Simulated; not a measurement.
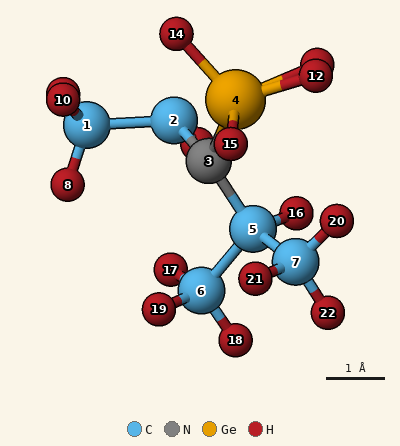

Figure 1. The input geometry (ball-and-stick view, seen at a tilt; atoms are numbered from 1 in the order of the input). Sticks mark near contacts. Bond lengths as drawn: C–C 1.52 Å, C–H 1.09 to 1.11 Å, C–N 1.46 Å, Ge–H 1.50 to 1.55 Å, Ge–N 1.84 Å and H–H 0.52 Å.

C5H15GeN (charge −1): single-point calculation

System: C5H15GeN, charge −1, multiplicity 2.
Method: UKS r2SCAN/def2-TZVPD.

Some settings of this run were made unusual or wrong on purpose. The geometry comes from this level: PBE0-D4/def2-TZVP. Figures and captions count atoms from 1; the log counts them from 0 in places.

**Log**
```
Functional definition: r2SCAN
  name "r2SCAN"
  cite "Furness, Kaplan, Ning, Perdew & Sun, J. Phys. Chem. Lett. 11, 8208 (2020) doi:10.1021/acs.jpclett.0c02405"
  cite "Furness, Kaplan, Ning, Perdew & Sun, J. Phys. Chem. Lett. 11, 9248 (2020) doi:10.1021/acs.jpclett.0c03077"
  parent r2scan
  parameter k0 = 0.174
  parameter k1 = 0.065
  parameter a1 = 4.9479
  exchange = r2scan_x(k0 = k0, k1 = k1, a1 = a1)
  correlation = r2scan_c
988 factors; integrals over basis functions are off by at most 5.7e-1 eV
mean field evaluation 1: about -63408.8665 eV, gradient 6.1e1 eV
mean field evaluation 2: about -63211.2061 eV, gradient 1.7e2 eV
mean field evaluation 4: about -63418.3430 eV, gradient 3.5e1 eV
mean field evaluation 8: about -63427.0488 eV, gradient 7.4e-1 eV
mean field evaluation 16: about -63427.0642 eV, gradient 1.5e-2 eV
mean field evaluation 32: about -63427.0642 eV, gradient 5.2e-6 eV
mean field evaluation 64: about -63418.5945 eV, gradient 2.5e1 eV
mean field evaluation 96: about -63425.6101 eV, gradient 2.6e0 eV
mean field -63427.06416244 eV, -2330.9016155615 hartree, gradient 6.9e-8 eV, S^2 0.756176; 10 other end points of the search recorded, 0 dependent functions left out
the calculation of the forces begins
reference -63427.06417476 eV, -2330.9016160143 hartree; 43, 42 occupied and 368, 369 virtual orbitals, 988 factors
Total energy: -63427.06417476 eV, -2330.9016160143 hartree
Atom 0 at     0.102647    -2.497045     0.342006 Å, force    -0.612235     0.583885     0.061457 eV/Å
Atom 1 at    -0.818878    -1.351086    -0.039015 Å, force    -0.460078    -0.037125     0.251026 eV/Å
Atom 2 at    -0.293561    -0.042561     0.331424 Å, force     0.729435    -0.742491    -1.027527 eV/Å
Atom 3 at    -0.967169     0.646791     1.898522 Å, force     5.951594    -5.930127    -1.038638 eV/Å
Atom 4 at     0.071838     0.810728    -0.790592 Å, force     0.128587    -0.103823     0.460262 eV/Å
Atom 5 at     1.231660     0.212130    -1.577960 Å, force     0.123670    -0.085180    -0.084075 eV/Å
Atom 6 at     0.436760     2.211413    -0.334716 Å, force     0.071649     0.193994    -0.095850 eV/Å
Atom 7 at     1.078695    -2.387947    -0.134568 Å, force     0.840915    -0.209150    -0.154226 eV/Å
Atom 8 at    -0.324693    -3.459437     0.045240 Å, force    -0.027023    -0.028891     0.010213 eV/Å
Atom 9 at     0.261652    -2.515608     1.422911 Å, force     0.088218    -0.118859     0.112974 eV/Å
Atom 10 at    -1.004139    -1.365918    -1.119681 Å, force    -0.157834     0.066498    -0.021860 eV/Å
Atom 11 at    -1.981154     1.744409     1.993950 Å, force     7.561771    15.121064    12.112040 eV/Å
Atom 12 at    -2.281154     1.444409     1.693950 Å, force   -13.509403    -9.648218   -11.224831 eV/Å
Atom 13 at    -1.263611    -0.582082     2.773557 Å, force    -0.387230     0.192981     0.405488 eV/Å
Atom 14 at     0.059348     1.554188     2.592291 Å, force    -0.169442     0.517407     0.214883 eV/Å
Atom 15 at    -0.787864     0.900640    -1.480111 Å, force    -0.115413    -0.070734    -0.087618 eV/Å
Atom 16 at     1.000177    -0.788578    -1.946831 Å, force    -0.079039    -0.010572     0.110624 eV/Å
Atom 17 at     1.468383     0.836313    -2.443644 Å, force     0.048552     0.112494    -0.115510 eV/Å
Atom 18 at     2.118820     0.143164    -0.942800 Å, force     0.031713     0.016737     0.031471 eV/Å
Atom 19 at    -0.396100     2.713034     0.166281 Å, force    -0.081147     0.082321     0.097510 eV/Å
Atom 20 at     1.288926     2.187837     0.349559 Å, force     0.005030    -0.004479     0.048787 eV/Å
Atom 21 at     0.711430     2.823054    -1.196115 Å, force     0.017709     0.102265    -0.066601 eV/Å
Dipole moment:     0.645947     0.319187    -0.726834 e Å
```

This output came from the following input.

**The input**
```yaml
crystal:
  periodic: [false, false, false]
  atoms:
    - {symbol: C, position_ang: [0.102647, -2.497045, 0.342006]}
    - {symbol: C, position_ang: [-0.818878, -1.351086, -0.039015]}
    - {symbol: N, position_ang: [-0.293561, -0.042561, 0.331424]}
    - {symbol: Ge, position_ang: [-0.967169, 0.646791, 1.898522]}
    - {symbol: C, position_ang: [0.071838, 0.810728, -0.790592]}
    - {symbol: C, position_ang: [1.231660, 0.212130, -1.577960]}
    - {symbol: C, position_ang: [0.436760, 2.211413, -0.334716]}
    - {symbol: H, position_ang: [1.078695, -2.387947, -0.134568]}
    - {symbol: H, position_ang: [-0.324693, -3.459437, 0.045240]}
    - {symbol: H, position_ang: [0.261652, -2.515608, 1.422911]}
    - {symbol: H, position_ang: [-1.004139, -1.365918, -1.119681]}
    - {symbol: H, position_ang: [-1.981154, 1.744409, 1.993950]}
    - {symbol: H, position_ang: [-2.281154, 1.444409, 1.693950]}
    - {symbol: H, position_ang: [-1.263611, -0.582082, 2.773557]}
    - {symbol: H, position_ang: [0.059348, 1.554188, 2.592291]}
    - {symbol: H, position_ang: [-0.787864, 0.900640, -1.480111]}
    - {symbol: H, position_ang: [1.000177, -0.788578, -1.946831]}
    - {symbol: H, position_ang: [1.468383, 0.836313, -2.443644]}
    - {symbol: H, position_ang: [2.118820, 0.143164, -0.942800]}
    - {symbol: H, position_ang: [-0.396100, 2.713034, 0.166281]}
    - {symbol: H, position_ang: [1.288926, 2.187837, 0.349559]}
    - {symbol: H, position_ang: [0.711430, 2.823054, -1.196115]}
basis:
  gaussian: {orbitals: def2-TZVPD, fitting: {mean_field: def2-universal-jkfit}}
total_charge: -1
magnetization: {spin_polarized: true, initial_magnetization: 1}
hamiltonian: {xc: {name: r2SCAN}}
accuracy: high
output: {forces: true}
```

Command:
```bash
dft run in.yaml --threads 4 --pin off --events-out ev --progress --plain --max-ram 41984MiB --backend cuda --devices 0, --max-vram 37GiB
```

**What the run reported**

```json
{"quantity": "outcome", "value": "converged"}
{"quantity": "total energy", "value": "−63427.0642 eV"}
{"quantity": "⟨S²⟩", "value": "0.756"}
{"quantity": "SCF solution under orbital rotations", "value": "stable"}
{"quantity": "largest force (length of the vector)", "value": "20.797 eV/Å"}
{"quantity": "hardware", "value": "4 CPU threads, shared host"}
{"quantity": "wall time", "value": "25 s (CPU time 35 s)"}
{"quantity": "peak memory", "value": "1.4 GiB"}
```

**Diagnosis**

This input holds a deliberate fault: two atoms are placed far too close. The program still converged, but the numbers can't be taken as results for the intended system.

Hardware used: one NVIDIA H100 GPU, with 4 threads of AMD EPYC 7R13. The machine and GPU were shared, and the program was a development build.
